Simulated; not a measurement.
## MgO: geometry relaxation (part 1 of 2)

MgO (Fm-3m, 2 atoms in the cell), computed with DFT PBE, scalar-relativistic, plane waves, PAW, no spin polarisation.

The structure derives from an entry of the Crystallography Open Database. It belongs to a series of runs on one base structure; here: relaxed at 20 GPa. Figures and captions count atoms from 1; the log counts them from 0 in places.

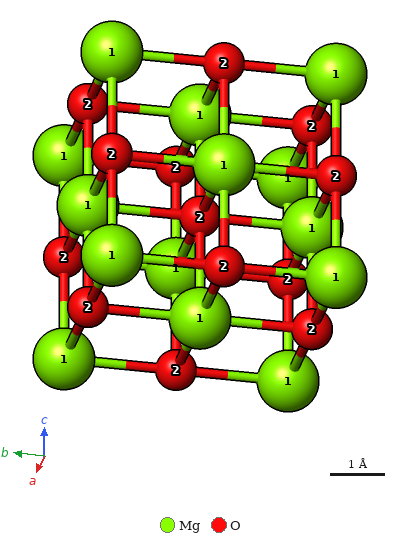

**Figure 1.** The starting structure (ball-and-stick view of the cell 4 times as large as that of the calculation, set on its symmetry axes, seen at an oblique angle; atoms are numbered from 1 in the order of the input). Near neighbours in the crystal (not all of them lie inside the picture): Mg has 6 O at 2.13 Å; O has 6 Mg at 2.13 Å.

### Results in brief

| quantity | value |
| --- | --- |
| outcome | converged |
| space group (tolerance 0.01 Å) | Fm-3m (225) |
| electrons treated | 16 |
| free energy | −2494.0272 eV |
| Fermi energy | 9.145 eV |
| gap on the k-point mesh | 5.54 eV |
| pressure | 20.00 GPa |
| final volume | 17.28 Å³ |
| largest force (length of the vector) at the end | under 0.001 eV/Å |
| final cell | a = 2.902 Å, b = 2.902 Å, c = 2.902 Å, α = 60.00°, β = 60.00°, γ = 60.00° |
| hardware | 1 thread of Arm Neoverse V1, 24 GiB of memory available, shared host |
| wall time | 7.1 s |
| peak memory | 0.26 GiB |

The cell was relaxed to the target pressure of the input; what is minimised is then the enthalpy E + pV.

### Input file
```yaml
crystal:
  lattice:
    - [0.0, 2.1269229054, 2.1269229054]
    - [2.1269229054, 0.0, 2.1269229054]
    - [2.1269229054, 2.1269229054, 0.0]
  atoms:
    - { symbol: Mg, position: [0.0, 0.0, 0.0] }
    - { symbol: O, position: [0.5, 0.5, 0.5] }
basis:
  ecutwfc: 420
kpoints:
  mp_grid: { grid: [10, 10, 10] }
hamiltonian:
  xc: pbe
scf:
  occupations: { method: fixed }
output:
  forces: true
  stress: true
  eigenvalues: true
relax:
  adjacent_minimum: "off"
  f_tol: 0.001
  max_steps: 60
  cell: { stress_tol: 0.02, p_target: 20.0 }
```

Launch command:
```bash
dft run input.yaml --threads 1 --pin off --max-ram 3072MiB --backend cpu --events-out ev --progress --plain --runs-dir out
```

### Output
```
Engine: dft, aarch64-unknown-linux-gnu
Pseudopotentials: kind: paw
Pseudopotential: Mg, paw, valence charge 10, recommended cutoff 420 eV (normal), Mg.paw
Pseudopotential: O, paw, valence charge 6, recommended cutoff 420 eV (normal), O.paw
Functional definition: PBE
  parameter kappa = 0.804
  parameter beta = 0.06672455060314922
  exchange = pbe_x(kappa = kappa, mu = beta*pi^2/3)
  correlation = pbe_c(beta = beta)
Crystal: 2 atoms, lattice volume = 19.244 Å³
Basis set: ecut = 420 eV, 339 PW (Γ), exchange–correlation on 48×48×48 points (8 copies of the dense FFT grid, shifted against one another)
Bands: 12, of which v1, the nominal top of the filled ones, is band 8 counted from 1 (7 counted from 0)
Symmetry: 48 space group operations
Space group: Fm-3m (ITA 225), of the structure as read, at distance tolerance 2.7e-5 Å
k-points: 47 of 1000
Non-local potential: Mg, projectors of the file, l = 0: 3, l = 1: 2, l = 2: 1
Non-local potential: O, projectors of the file, l = 0: 2, l = 1: 2, l = 2: 1
PAW form: soft (Blöchl's): semilocal exchange-correlation on the pseudo side does not see the compensation charge
PAW one-centre angular grid: Mg, 110 points (default); XC on 64 Gauss nodes
PAW one-centre angular grid: O, 110 points (default); XC on 64 Gauss nodes
Initial density: superposition of atomic densities (neutral atoms: chi_scale 0, normalization atom), corrected by the library's trained network
Initial wavefunctions: pseudopotential atomic-orbital guess
Functional: x = pbe(κ = 0.804, μ = 0.2195149727645171), c = pbe(β = 0.06672455060314922)
SCF iter   1: F=—  HF=-2494.138993 eV  |F-HF|=—  |Δ(HF+E_count)|=         —  Δρ=6.11e-4  dr2=2.33e-5  ethr=1.77e-3  ⟨swp⟩=4.6  Hψ=2938  notcnv=0  defer=76
preconditioner: auto → none  [insulator: Δε(μ)=4.461 eV  Ē_g=18.203 eV  n_scr=8 (ndim 8)  ℏωp=23.9 eV  f_vac=0.000  ε∞_Penn≈2.7]
SCF iter   2: F=—  HF=-2494.138921 eV  |F-HF|=—  |Δ(HF+E_count)|=   7.15e-5  Δρ=4.71e-4  dr2=2.43e-5  ethr=1.45e-7  ⟨swp⟩=2.5  Hψ=1443  notcnv=0  defer=92
SCF iter   3: F=—  HF=-2494.138927 eV  |F-HF|=—  |Δ(HF+E_count)|=   5.91e-6  Δρ=2.27e-4  dr2=1.95e-6  ethr=1.45e-7  ⟨swp⟩=2.0  Hψ=668  notcnv=0  defer=91
SCF iter   4: F=—  HF=-2494.138956 eV  |F-HF|=—  |Δ(HF+E_count)|=   2.89e-5  Δρ=8.46e-5  dr2=8.96e-7  ethr=1.22e-8  ⟨swp⟩=2.5  Hψ=851  notcnv=0  defer=92
SCF iter   5: F=—  HF=-2494.138956 eV  |F-HF|=—  |Δ(HF+E_count)|=   6.08e-8  Δρ=4.50e-5  dr2=2.81e-7  ethr=5.60e-9  ⟨swp⟩=1.0  Hψ=564  notcnv=0  defer=92
SCF iter   6: F=-2494.138956 eV  HF=-2494.138956 eV  |F-HF|=1.70e-8  |Δ(HF+E_count)|=   7.02e-8  Δρ=1.19e-5  dr2=2.00e-8  ethr=6.25e-10  ⟨swp⟩=7.5  Hψ=2503  notcnv=0
SCF 1 converged in 6 iterations: F = -2494.138956 eV  dr2 = 2.00e-8
  greatest PAW one-centre occupation: 1.000 electrons in one spin orbital (limit 2), on the Mg atom at site 0 (counted from 0), in its partial waves of l = 0
relax step   1: F+E_penalty+E_count = -2494.13895603 eV  Δ(F+E_penalty+E_count) = +0.000e0 eV  max|allowed force component| = 6.232e-29 eV/Å  Δτ_max = 0.0000 Å  P = -0.003 GPa  Ω = 19.244 Å³  (6 SCF iters, dr2 threshold 1.00e-7 eV, accepted)
Crystal: 2 atoms, lattice volume = 18.145 Å³
Initial density: handed on by an earlier stage of this run
Initial wavefunctions: those handed on with the density
iter 1 solved again at ethr=3.33e-5 eV; its pass at ethr=3.10e-3 eV (dr2=5.33e-3 eV) is discarded
SCF iter   1: F=—  HF=-2494.111285 eV  |F-HF|=—  |Δ(HF+E_count)|=         —  Δρ=6.16e-3  dr2=5.33e-3  ethr=3.33e-5  ⟨swp⟩=1.1  Hψ=3549  notcnv=0  defer=5
preconditioner: auto → none  [insulator: Δε(μ)=5.052 eV  Ē_g=18.903 eV  n_scr=8 (ndim 8)  ℏωp=24.7 eV  f_vac=0.000  ε∞_Penn≈2.7]
SCF iter   2: F=—  HF=-2494.109913 eV  |F-HF|=—  |Δ(HF+E_count)|=   1.37e-3  Δρ=2.69e-3  dr2=7.76e-4  ethr=3.33e-5  ⟨swp⟩=2.0  Hψ=845  notcnv=0  defer=92
SCF iter   3: F=—  HF=-2494.109691 eV  |F-HF|=—  |Δ(HF+E_count)|=   2.22e-4  Δρ=9.30e-4  dr2=1.01e-4  ethr=4.85e-6  ⟨swp⟩=2.0  Hψ=796  notcnv=0  defer=92
SCF iter   4: F=—  HF=-2494.109691 eV  |F-HF|=—  |Δ(HF+E_count)|=   3.38e-7  Δρ=2.55e-4  dr2=7.34e-6  ethr=6.30e-7  ⟨swp⟩=2.0  Hψ=772  notcnv=0  defer=63
SCF iter   5: F=-2494.109694 eV  HF=-2494.109694 eV  |F-HF|=1.09e-7  |Δ(HF+E_count)|=   3.06e-6  Δρ=3.52e-5  dr2=1.36e-7  ethr=1.25e-9  ⟨swp⟩=5.2  Hψ=3389  notcnv=0
SCF 2 converged in 5 iterations: F = -2494.109694 eV  dr2 = 1.36e-7
relax step   2: F+E_penalty+E_count = -2494.10969404 eV  Δ(F+E_penalty+E_count) = +2.926e-2 eV  max|allowed force component| = 4.331e-30 eV/Å  Δτ_max = 0.0000 Å  P = +10.240 GPa  Ω = 18.145 Å³  energy of the carried Pulay correction = +4.270e-3 eV  (5 SCF iters, dr2 threshold 2.00e-7 eV, accepted)
Crystal: 2 atoms, lattice volume = 17.209 Å³
Basis set: ecut = 420 eV, 331 PW (Γ), exchange–correlation on 48×48×48 points (8 copies of the dense FFT grid, shifted against one another)
iter 1 solved again at ethr=3.36e-5 eV; its pass at ethr=3.10e-3 eV (dr2=5.37e-3 eV) is discarded
SCF iter   1: F=—  HF=-2494.023778 eV  |F-HF|=—  |Δ(HF+E_count)|=         —  Δρ=6.34e-3  dr2=5.39e-3  ethr=3.36e-5  ⟨swp⟩=1.0  Hψ=3525  notcnv=0  defer=7
preconditioner: auto → none  [insulator: Δε(μ)=5.608 eV  Ē_g=19.540 eV  n_scr=8 (ndim 8)  ℏωp=25.3 eV  f_vac=0.000  ε∞_Penn≈2.7]
SCF iter   2: F=—  HF=-2494.022343 eV  |F-HF|=—  |Δ(HF+E_count)|=   1.44e-3  Δρ=2.66e-3  dr2=6.85e-4  ethr=3.36e-5  ⟨swp⟩=2.0  Hψ=846  notcnv=0  defer=91
SCF iter   3: F=—  HF=-2494.022131 eV  |F-HF|=—  |Δ(HF+E_count)|=   2.12e-4  Δρ=8.50e-4  dr2=7.51e-5  ethr=4.28e-6  ⟨swp⟩=2.0  Hψ=806  notcnv=0  defer=92
SCF iter   4: F=—  HF=-2494.022130 eV  |F-HF|=—  |Δ(HF+E_count)|=   6.99e-7  Δρ=2.07e-4  dr2=4.23e-6  ethr=4.69e-7  ⟨swp⟩=2.0  Hψ=771  notcnv=0  defer=54
SCF iter   5: F=-2494.022132 eV  HF=-2494.022132 eV  |F-HF|=7.48e-8  |Δ(HF+E_count)|=   2.06e-6  Δρ=2.75e-5  dr2=6.85e-8  ethr=1.25e-9  ⟨swp⟩=5.1  Hψ=3325  notcnv=0
SCF 3 converged in 5 iterations: F = -2494.022132 eV  dr2 = 6.85e-8
relax step   3: F+E_penalty+E_count = -2494.02213231 eV  Δ(F+E_penalty+E_count) = +8.756e-2 eV  max|allowed force component| = 6.993e-30 eV/Å  Δτ_max = 0.0000 Å  P = +21.512 GPa  Ω = 17.209 Å³  energy of the carried Pulay correction = +8.109e-3 eV  (5 SCF iters, dr2 threshold 2.00e-7 eV, accepted)
Crystal: 2 atoms, lattice volume = 17.329 Å³
iter 1 solved again at ethr=6.82e-7 eV; its pass at ethr=3.10e-3 eV (dr2=1.09e-4 eV) is discarded
SCF iter   1: F=—  HF=-2494.037159 eV  |F-HF|=—  |Δ(HF+E_count)|=         —  Δρ=8.82e-4  dr2=1.04e-4  ethr=6.82e-7  ⟨swp⟩=2.1  Hψ=3300  notcnv=0  defer=16
preconditioner: auto → none  [insulator: Δε(μ)=5.503 eV  Ē_g=19.425 eV  n_scr=8 (ndim 8)  ℏωp=25.2 eV  f_vac=0.000  ε∞_Penn≈2.7]
SCF iter   2: F=—  HF=-2494.037123 eV  |F-HF|=—  |Δ(HF+E_count)|=   3.60e-5  Δρ=3.64e-4  dr2=1.34e-5  ethr=6.52e-7  ⟨swp⟩=2.0  Hψ=824  notcnv=0  defer=54
SCF iter   3: F=—  HF=-2494.037118 eV  |F-HF|=—  |Δ(HF+E_count)|=   4.46e-6  Δρ=1.04e-4  dr2=1.13e-6  ethr=8.38e-8  ⟨swp⟩=2.0  Hψ=712  notcnv=0  defer=25
SCF iter   4: F=-2494.037118 eV  HF=-2494.037118 eV  |F-HF|=1.47e-8  |Δ(HF+E_count)|=   4.29e-8  Δρ=2.26e-5  dr2=4.82e-8  ethr=1.25e-9  ⟨swp⟩=6.1  Hψ=2988  notcnv=0
SCF 4 converged in 4 iterations: F = -2494.037118 eV  dr2 = 4.82e-8
relax step   4: F+E_penalty+E_count = -2494.03711815 eV  Δ(F+E_penalty+E_count) = -1.499e-2 eV  max|allowed force component| = 5.695e-30 eV/Å  Δτ_max = 0.0000 Å  P = +19.912 GPa  Ω = 17.329 Å³  energy of the carried Pulay correction = +7.606e-3 eV  (4 SCF iters, dr2 threshold 2.00e-7 eV, accepted)
Crystal: 2 atoms, lattice volume = 17.322 Å³
iter 1 solved again at ethr=1.59e-9 eV; its pass at ethr=3.10e-3 eV (dr2=2.55e-7 eV) is discarded
SCF iter   1: F=—  HF=-2494.036325 eV  |F-HF|=—  |Δ(HF+E_count)|=         —  Δρ=4.82e-5  dr2=2.43e-7  ethr=1.59e-9  ⟨swp⟩=2.1  Hψ=3229  notcnv=0
preconditioner: auto → none  [insulator: Δε(μ)=5.512 eV  Ē_g=19.434 eV  n_scr=8 (ndim 8)  ℏωp=25.2 eV  f_vac=0.000  ε∞_Penn≈2.7]
SCF iter   2: F=—  HF=-2494.036317 eV  |F-HF|=—  |Δ(HF+E_count)|=   8.37e-6  Δρ=1.74e-5  dr2=4.46e-8  ethr=1.52e-9  ⟨swp⟩=2.0  Hψ=747  notcnv=0
SCF iter   3: F=-2494.036317 eV  HF=-2494.036317 eV  |F-HF|=5.49e-10  |Δ(HF+E_count)|=   1.28e-8  Δρ=3.31e-6  dr2=7.89e-10  ethr=1.22e-10  ⟨swp⟩=4.9  Hψ=2463  notcnv=0
SCF 5 converged in 3 iterations: F = -2494.036317 eV  dr2 = 7.89e-10
relax step   5: F+E_penalty+E_count = -2494.03631696 eV  Δ(F+E_penalty+E_count) = +8.012e-4 eV  max|allowed force component| = 1.479e-30 eV/Å  Δτ_max = 0.0000 Å  P = +19.998 GPa  Ω = 17.322 Å³  energy of the carried Pulay correction = +7.634e-3 eV  (3 SCF iters, dr2 threshold 1.95e-8 eV, accepted)
Basis set: ecut = 420 eV, 331 PW (Γ), exchange–correlation on 40×40×40 points (8 copies of the dense FFT grid, shifted against one another)
Initial wavefunctions: pseudopotential atomic-orbital guess (no wavefunctions were taken with the density)
iter 1 solved again at ethr=6.77e-8 eV; its pass at ethr=3.10e-3 eV (dr2=1.08e-5 eV) is discarded
SCF iter   1: F=—  HF=-2494.032273 eV  |F-HF|=—  |Δ(HF+E_count)|=         —  Δρ=6.46e-4  dr2=9.91e-6  ethr=6.77e-8  ⟨swp⟩=2.5  Hψ=4387  notcnv=0  defer=89
SCF iter   2: F=—  HF=-2494.032295 eV  |F-HF|=—  |Δ(HF+E_count)|=   2.21e-5  Δρ=3.04e-4  dr2=3.27e-6  ethr=6.20e-8  ⟨swp⟩=2.0  Hψ=752  notcnv=0  defer=72
SCF iter   3: F=—  HF=-2494.032297 eV  |F-HF|=—  |Δ(HF+E_count)|=   1.62e-6  Δρ=1.37e-4  dr2=5.01e-7  ethr=2.05e-8  ⟨swp⟩=2.0  Hψ=692  notcnv=0  defer=22
SCF iter   4: F=—  HF=-2494.032298 eV  |F-HF|=—  |Δ(HF+E_count)|=   1.11e-6  Δρ=8.63e-6  dr2=3.08e-9  ethr=3.13e-9  ⟨swp⟩=2.0  Hψ=752  notcnv=0
SCF iter   5: F=—  HF=-2494.032298 eV  |F-HF|=—  |Δ(HF+E_count)|=   6.90e-9  Δρ=5.16e-7  dr2=2.35e-11  ethr=1.92e-11  ⟨swp⟩=2.0  Hψ=752  notcnv=0
SCF iter   6: F=-2494.032298 eV  HF=-2494.032298 eV  |F-HF|=9.09e-13  |Δ(HF+E_count)|=  6.37e-12  Δρ=8.31e-8  dr2=2.43e-13  ethr=1.00e-12  ⟨swp⟩=6.9  Hψ=2735  notcnv=0
SCF 6 converged in 6 iterations: F = -2494.032298 eV  dr2 = 2.43e-13
relax step   6: F+E_penalty+E_count = -2494.03229768 eV  Δ(F+E_penalty+E_count) = +4.019e-3 eV  max|allowed force component| = 2.605e-30 eV/Å  Δτ_max = 0.0000 Å  P = +19.461 GPa  Ω = 17.322 Å³  stress off target by 5.39e-1 GPa  SCF on the basis re-selected at this cell (its energy is not comparable with the rows above)  (6 SCF iters)
basis re-selected at this cell: Δ(F+E_penalty+E_count) = +4.019e-3 eV, ΔP = -0.538 GPa vs the last step (what re-selecting the basis moved, of the pressure what is left beyond the Pulay correction that the steps carried, after the strain that the cell walked since its last selection, with what the two solves' SCF thresholds leave and, on support functions, any second-order correction that the steps lacked; it is no measure of the basis error at this ecutwfc). The dense FFT grid was sized anew with the basis: this SCF ran on 20×20×20 points, the steps before it on 24×24×24, so part of this shift can come from that change (see relax.cell in the input reference). This SCF's stress stands 5.39e-1 GPa from its target on what of the cell is left free (relax.cell.stress_tol is 2.00e-2 GPa) and its largest allowed force component is 2.60e-30 eV/Å (relax.f_tol is 1.00e-3 eV/Å): not within both, so this SCF does not close the relaxation
Crystal: 2 atoms, lattice volume = 17.280 Å³
iter 1 solved again at ethr=8.08e-8 eV; its pass at ethr=3.10e-3 eV (dr2=1.29e-5 eV) is discarded
```
